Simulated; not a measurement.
# CH₅ (doublet): the correlation ladder at distance C1–H5 along a hydrogen transfer = 1.169 Å, 6-31G, part 2 of 2

Gaussian basis; 6-31G, core rule «outside noble gas», up to 1 orbitals frozen.

### Step 11. CASSCF and NEVPT2, 3 electrons in 3 orbitals

File in.yaml:

```yaml
crystal:
  periodic: [false, false, false]
  atoms:
    - {symbol: C, position_ang: [-0.129663, 0.000000, 0.000000]}
    - {symbol: H, position_ang: [-0.492868, 1.027301, 0.000000]}
    - {symbol: H, position_ang: [-0.492868, -0.513650, 0.889668]}
    - {symbol: H, position_ang: [-0.492868, -0.513650, -0.889669]}
    - {symbol: H, position_ang: [1.039337, 0.000000, 0.000000]}
    - {symbol: H, position_ang: [1.984337, 0.000000, 0.000000]}
basis:
  gaussian: {orbitals: 6-31G}
magnetization: {spin_polarized: false, initial_magnetization: 1}
correlation: {method: sc_nevpt2, electrons: outside_noble_gas, active_space: {window: {electrons: 3, orbitals: 3}}}
```

Command:

```bash
> dft run in.yaml --threads 1 --pin off --events-out ev --progress --plain --max-ram 2393MiB
```

The program printed:

```text
Functional definition: HF
  name "HF"
  cite "Fock, Z. Phys. 61, 126 (1930) doi:10.1007/BF01340294"
  parent pbe
  exchange = exact_x
  correlation = 0
287 factors; integrals over basis functions are off by at most 5.2e-4 eV
mean field evaluation 1: about -1104.8843 eV, gradient 1.4e1 eV
mean field evaluation 2: about -1104.8804 eV, gradient 1.4e1 eV
mean field evaluation 4: about -1105.6177 eV, gradient 2.1e0 eV
mean field evaluation 8: about -1105.6604 eV, gradient 7.3e-3 eV
mean field -1105.66044769 eV, -40.6322720090 hartree, gradient 7.7e-6 eV, S^2 0.750000; 0 other end points of the search recorded, 0 dependent functions left out
reference -1105.66044769 eV, -40.6322720090 hartree; 6, 5 occupied and 13, 14 virtual orbitals, 287 factors
state -1106.24364974 eV, -40.6537042892 hartree
state -1106.24364974 eV, -40.6537042892 hartree; corrected -1108.74059932 eV, -40.7454654937 hartree
state -1106.09160243 eV, -40.6481166537 hartree
state -1106.09160243 eV, -40.6481166537 hartree; corrected -1108.69860402 eV, -40.7439221949 hartree
state -1106.24364974 eV, -40.6537042892 hartree; corrected -1108.74059932 eV, -40.7454654937 hartree
2 active orbitals were swapped for others, from the solution at -1106.09160230 eV, -40.6481166488 hartree to that at -1106.24364968 eV, -40.6537042870 hartree; typed "places" are swapped only where nearly empty or full, and so, without "given_window_search", are "orbital_numbers", "shells" and a window whose orbitals a file names under [Active]
Total energy: -1108.74059932 eV, -40.7454654937 hartree
```

Wall time 0.21 s (1 thread of Arm Neoverse V1, shared host).

From the report: 9 determinants; active occupations 1.98, 1.00, 0.02.

### Step 12. CASSCF and MRCISD+Q, 9 electrons in 9 orbitals

Edit in.yaml of step 11 so:

```diff
@@ -12,2 +12,2 @@
 magnetization: {spin_polarized: false, initial_magnetization: 1}
-correlation: {method: sc_nevpt2, electrons: outside_noble_gas, active_space: {window: {electrons: 3, orbitals: 3}}}
+correlation: {method: fic_mrcisd_q, electrons: outside_noble_gas, active_space: {window: {electrons: 9, orbitals: 9}, shells: [{species: C, l: s, shell: 2}, {species: C, l: p, shell: 2}, {species: H, l: s, shell: 1}]}}
```

Launched as before.

The program printed:

```text
Functional definition: HF
  name "HF"
  cite "Fock, Z. Phys. 61, 126 (1930) doi:10.1007/BF01340294"
  parent pbe
  exchange = exact_x
  correlation = 0
441 factors; integrals over basis functions are off by at most 2.5e-7 eV
mean field evaluation 1: about -1104.8843 eV, gradient 1.4e1 eV
mean field evaluation 2: about -1104.8805 eV, gradient 1.4e1 eV
mean field evaluation 4: about -1105.6178 eV, gradient 2.1e0 eV
mean field evaluation 8: about -1105.6605 eV, gradient 7.4e-3 eV
mean field -1105.66050894 eV, -40.6322742600 hartree, gradient 7.8e-6 eV, S^2 0.750000; 0 other end points of the search recorded, 0 dependent functions left out
reference -1105.66050894 eV, -40.6322742600 hartree; 6, 5 occupied and 13, 14 virtual orbitals, 441 factors
state -1108.10150431 eV, -40.7219791854 hartree
contracted CI cycle   1: correlation 0.00000000 eV, 0.0000000000 hartree, residual 8.43e0 eV
contracted CI cycle   2: correlation -1.09279601 eV, -0.0401595126 hartree, residual 1.79e0 eV
contracted CI cycle   3: correlation -1.14186088 eV, -0.0419626133 hartree, residual 3.15e-1 eV
contracted CI cycle   4: correlation -1.14333814 eV, -0.0420169018 hartree, residual 7.07e-2 eV
contracted CI cycle   5: correlation -1.14340760 eV, -0.0420194541 hartree, residual 1.48e-2 eV
contracted CI cycle   6: correlation -1.14341032 eV, -0.0420195543 hartree, residual 3.06e-3 eV
contracted CI cycle   7: correlation -1.14341045 eV, -0.0420195590 hartree, residual 6.01e-4 eV
state -1108.10150431 eV, -40.7219791854 hartree; corrected -1109.26775208 eV, -40.7648380001 hartree
Total energy: -1109.26775208 eV, -40.7648380001 hartree
Checks for a lower state left out: starts, orbital_swaps
```

It took 3.6 s on 1 thread of Arm Neoverse V1, shared host; peak memory 0.31 GiB.

From the report: 8,036 determinants; active occupations 1.98, 1.98, 1.98, 1.98, 1.00, 0.02, 0.02, 0.02, 0.02.

### Step 13. CASSCF and MRCISD+Q(relaxed), 9 electrons in 9 orbitals

Edit in.yaml of step 12 so:

```diff
@@ -12,2 +12,2 @@
 magnetization: {spin_polarized: false, initial_magnetization: 1}
-correlation: {method: fic_mrcisd_q, electrons: outside_noble_gas, active_space: {window: {electrons: 9, orbitals: 9}, shells: [{species: C, l: s, shell: 2}, {species: C, l: p, shell: 2}, {species: H, l: s, shell: 1}]}}
+correlation: {method: fic_mrcisd_q_relaxed, electrons: outside_noble_gas, active_space: {window: {electrons: 9, orbitals: 9}, shells: [{species: C, l: s, shell: 2}, {species: C, l: p, shell: 2}, {species: H, l: s, shell: 1}]}}
```

Same command.

The program printed:

```text
Functional definition: HF
  name "HF"
  cite "Fock, Z. Phys. 61, 126 (1930) doi:10.1007/BF01340294"
  parent pbe
  exchange = exact_x
  correlation = 0
441 factors; integrals over basis functions are off by at most 2.5e-7 eV
mean field evaluation 1: about -1104.8843 eV, gradient 1.4e1 eV
mean field evaluation 2: about -1104.8805 eV, gradient 1.4e1 eV
mean field evaluation 4: about -1105.6178 eV, gradient 2.1e0 eV
mean field evaluation 8: about -1105.6605 eV, gradient 7.4e-3 eV
mean field -1105.66050894 eV, -40.6322742600 hartree, gradient 7.8e-6 eV, S^2 0.750000; 0 other end points of the search recorded, 0 dependent functions left out
reference -1105.66050894 eV, -40.6322742600 hartree; 6, 5 occupied and 13, 14 virtual orbitals, 441 factors
state -1108.10150431 eV, -40.7219791854 hartree
contracted CI cycle   1: correlation 0.00000000 eV, 0.0000000000 hartree, residual 8.43e0 eV
contracted CI cycle   2: correlation -1.09279601 eV, -0.0401595126 hartree, residual 1.87e0 eV
contracted CI cycle   3: correlation -1.14254174 eV, -0.0419876344 hartree, residual 6.44e-1 eV
contracted CI cycle   4: correlation -1.14785347 eV, -0.0421828369 hartree, residual 2.26e-1 eV
contracted CI cycle   5: correlation -1.14853823 eV, -0.0422080016 hartree, residual 8.63e-2 eV
contracted CI cycle   6: correlation -1.14864867 eV, -0.0422120600 hartree, residual 3.58e-2 eV
contracted CI cycle   7: correlation -1.14867135 eV, -0.0422128937 hartree, residual 1.73e-2 eV
contracted CI cycle   8: correlation -1.14867779 eV, -0.0422131302 hartree, residual 8.76e-3 eV
contracted CI cycle   9: correlation -1.14867900 eV, -0.0422131747 hartree, residual 3.52e-3 eV
contracted CI cycle  10: correlation -1.14867917 eV, -0.0422131810 hartree, residual 1.48e-3 eV
state -1108.10150431 eV, -40.7219791854 hartree; corrected -1109.27335115 eV, -40.7650437624 hartree
Total energy: -1109.27335115 eV, -40.7650437624 hartree
Checks for a lower state left out: starts, orbital_swaps
```

Wall time 4.7 s (1 thread of Arm Neoverse V1, shared host); peak memory 0.32 GiB.

From the report: 8,036 determinants; active occupations 1.98, 1.98, 1.98, 1.98, 1.00, 0.02, 0.02, 0.02, 0.02.

### Step 14. CASSCF and NEVPT2, 9 electrons in 9 orbitals

Edit in.yaml of step 13 so:

```diff
@@ -12,2 +12,2 @@
 magnetization: {spin_polarized: false, initial_magnetization: 1}
-correlation: {method: fic_mrcisd_q_relaxed, electrons: outside_noble_gas, active_space: {window: {electrons: 9, orbitals: 9}, shells: [{species: C, l: s, shell: 2}, {species: C, l: p, shell: 2}, {species: H, l: s, shell: 1}]}}
+correlation: {method: sc_nevpt2, electrons: outside_noble_gas, active_space: {window: {electrons: 9, orbitals: 9}, shells: [{species: C, l: s, shell: 2}, {species: C, l: p, shell: 2}, {species: H, l: s, shell: 1}]}}
```

Same command.

The program printed:

```text
Functional definition: HF
  name "HF"
  cite "Fock, Z. Phys. 61, 126 (1930) doi:10.1007/BF01340294"
  parent pbe
  exchange = exact_x
  correlation = 0
441 factors; integrals over basis functions are off by at most 2.5e-7 eV
mean field evaluation 1: about -1104.8843 eV, gradient 1.4e1 eV
mean field evaluation 2: about -1104.8805 eV, gradient 1.4e1 eV
mean field evaluation 4: about -1105.6178 eV, gradient 2.1e0 eV
mean field evaluation 8: about -1105.6605 eV, gradient 7.4e-3 eV
mean field -1105.66050894 eV, -40.6322742600 hartree, gradient 7.8e-6 eV, S^2 0.750000; 0 other end points of the search recorded, 0 dependent functions left out
reference -1105.66050894 eV, -40.6322742600 hartree; 6, 5 occupied and 13, 14 virtual orbitals, 441 factors
state -1108.10150431 eV, -40.7219791854 hartree
state -1108.10150431 eV, -40.7219791854 hartree; corrected -1109.00118005 eV, -40.7550416587 hartree
Total energy: -1109.00118005 eV, -40.7550416587 hartree
Checks for a lower state left out: starts, orbital_swaps
```

It took 2.3 s on 1 thread of Arm Neoverse V1, shared host.

From the report: 8,036 determinants; active occupations 1.98, 1.98, 1.98, 1.98, 1.00, 0.02, 0.02, 0.02, 0.02.

### Step 15. Full CI

Edit in.yaml of step 14 so:

```diff
@@ -12,2 +12,2 @@
 magnetization: {spin_polarized: false, initial_magnetization: 1}
-correlation: {method: sc_nevpt2, electrons: outside_noble_gas, active_space: {window: {electrons: 9, orbitals: 9}, shells: [{species: C, l: s, shell: 2}, {species: C, l: p, shell: 2}, {species: H, l: s, shell: 1}]}}
+correlation: {method: fci, electrons: outside_noble_gas}
```

The command is unchanged.

The program printed:

```text
Functional definition: HF
  name "HF"
  cite "Fock, Z. Phys. 61, 126 (1930) doi:10.1007/BF01340294"
  parent pbe
  exchange = exact_x
  correlation = 0
441 factors; integrals over basis functions are off by at most 2.5e-7 eV
mean field evaluation 1: about -1104.8843 eV, gradient 1.4e1 eV
mean field evaluation 2: about -1104.8805 eV, gradient 1.4e1 eV
mean field evaluation 4: about -1105.6178 eV, gradient 2.1e0 eV
mean field evaluation 8: about -1105.6605 eV, gradient 7.4e-3 eV
mean field -1105.66050894 eV, -40.6322742600 hartree, gradient 7.8e-6 eV, S^2 0.750000; 0 other end points of the search recorded, 0 dependent functions left out
mean field evaluation 16: about -1105.8300 eV, gradient 5.1e-1 eV
1 core orbitals not correlated: weight in the atoms' cores, before any rotation towards them, 1.000 or more for the frozen orbitals, at most 0.000 for the correlated occupied ones
reference -1105.66050894 eV, -40.6322742600 hartree; 5, 4 occupied and 13, 14 virtual orbitals, 441 factors
state -1109.26960976 eV, -40.7649062689 hartree
Total energy: -1109.26960976 eV, -40.7649062689 hartree
```

Run time: 84 s. Hardware: 1 thread of Arm Neoverse V1, shared host; peak memory 1.2 GiB.

From the report: 13,106,016 determinants, symmetry A'.

### Step 16. Natural occupations

Natural occupations of the FCI state about the gap (report; correlated orbitals 1 to 10): 1.980, 1.968, 1.968, 1.965, 0.999, 0.024, 0.024, 0.024, 0.021, 0.006. The count of effectively unpaired electrons, Σ n²(2 − n)², is 1.02; a single determinant of this spin has 1.

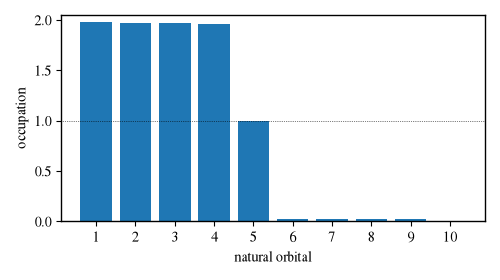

Natural occupations of the FCI state.

### Step 17. Misses and costs

The yardstick is full CI for this spin, exact in this basis with these frozen cores. Rows without a time come out of other runs: HF, MP2 and CCSD of CCSD(T), CCSDT of CCSDT(Q), CASSCF and MRCISD of the multireference runs.

Differences are taken before rounding.

| method | energy from the lowest RHF (meV) | from FCI (meV) | time |
| --- | --- | --- | --- |
| RHF | 0.0 | +3609.2 |  |
| UHF | -174.8 | +3434.4 |  |
| RMP2 | -2965.1 | +644.0 |  |
| UMP2 | -2956.2 | +652.9 |  |
| CISD | -3389.7 | +219.5 | 0.56 s |
| RCCSD | -3546.0 | +63.2 |  |
| UCCSD | -3548.7 | +60.5 |  |
| RCCSD(T) | -3598.8 | +10.3 | 0.36 s |
| UCCSD(T) | -3598.5 | +10.7 | 0.36 s |
| BCCD(T) | -3598.6 | +10.6 | 0.48 s |
| RCCSDT | -3606.2 | +3.0 |  |
| UCCSDT | -3606.4 | +2.8 |  |
| RCCSDT(Q) | -3609.0 | +0.2 | 2.7 s |
| UCCSDT(Q) | -3609.1 | +0.1 | 2.4 s |
| RCCSDTQ | -3608.8 | +0.3 | 27 s |
| CASSCF pair | -583.2 | +3026.0 |  |
| NEVPT2 pair | -3080.2 | +529.0 | 0.21 s |
| CASSCF valence | -2441.1 | +1168.1 |  |
| NEVPT2 valence | -3340.7 | +268.4 | 2.3 s |
| MRCISD valence | -3584.5 | +24.7 |  |
| MRCISD+Q valence | -3607.3 | +1.9 | 3.6 s |
| MRCISD+Q(relaxed) valence | -3612.9 | -3.7 | 4.7 s |
| FCI | -3609.2 | 0 | 84 s |

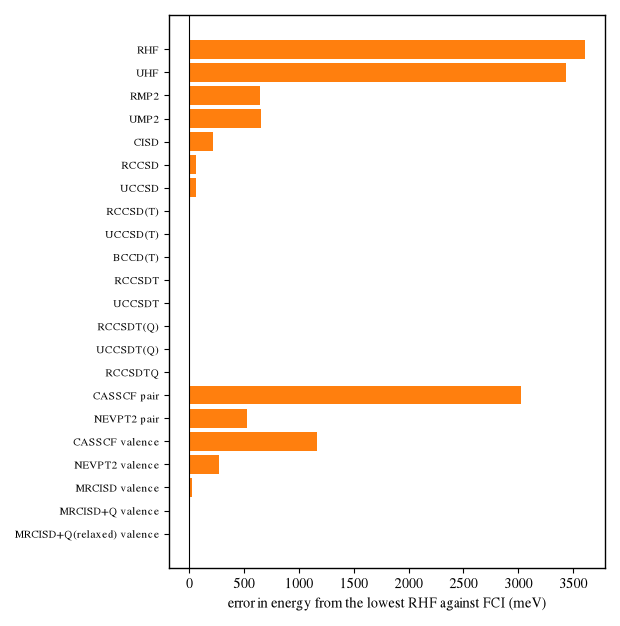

Error of each method against FCI.

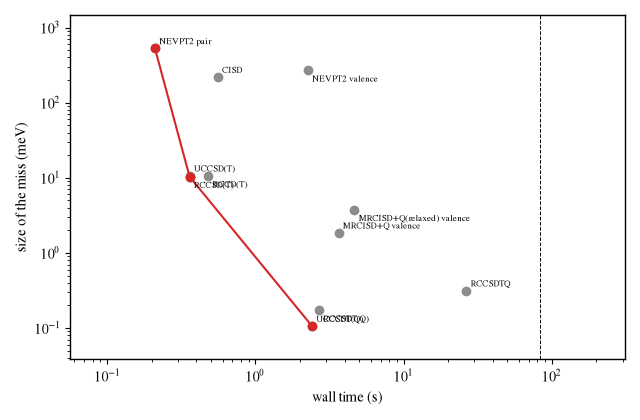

Accuracy for the time spent; red marks the levels that beat every quicker one drawn (of those quicker than the yardstick), and the dashed line is the time of FCI. Times are from a shared host.

Not comparable, so not listed: CASSCF and MRCISD+Q, 3 electrons in 3 orbitals (they don't share determinant, frozen orbitals or solution with the rows shown, or repeat one).

### Step 18. Results

The summary covers parts 1 to 2.

| quantity | value |
| --- | --- |
| FCI below the RHF energy | -3.6092 eV |
| RMP2 from FCI | +644.0 meV |
| UMP2 from FCI | +652.9 meV |
| RCCSD from FCI | +63.2 meV |
| RCCSD(T) from FCI | +10.3 meV |
| UCCSD(T) from FCI | +10.7 meV |
| RCCSDT(Q) from FCI | +0.2 meV |
| UCCSDT(Q) from FCI | +0.1 meV |
| NEVPT2 pair from FCI | +529.0 meV |
| NEVPT2 valence from FCI | +268.4 meV |
| MRCISD+Q valence from FCI | +1.9 meV |
| levels within 1 kcal/mol (43 meV) | RCCSD(T), UCCSD(T), BCCD(T), RCCSDT, UCCSDT, RCCSDT(Q), UCCSDT(Q), RCCSDTQ, MRCISD valence, MRCISD+Q valence, MRCISD+Q(relaxed) valence |
| T1 diagnostic | 0.018 |
| effectively unpaired electrons | 1.02 |

What this shows: RCCSD(T) misses by +10.3 meV, 0.3 % of the correlation energy. MRCISD+Q(relaxed) valence falls below full CI: the +Q correction isn't variational, and the cores differ from full CI's. One determinant dominates. Of the multireference levels listed MRCISD+Q valence comes nearest in total energy (+1.9 meV), which doesn't show that its space is the better one. These misses are within one basis, not against nature; the frozen cores of restricted and unrestricted runs differ, which can shift their rows.

For cost: UCCSDT(Q) gets within 0.1 meV in 2.4 s, where FCI took 84 s; the quickest level in the cost chart, NEVPT2 pair, takes 0.21 s and misses by 529.0 meV.
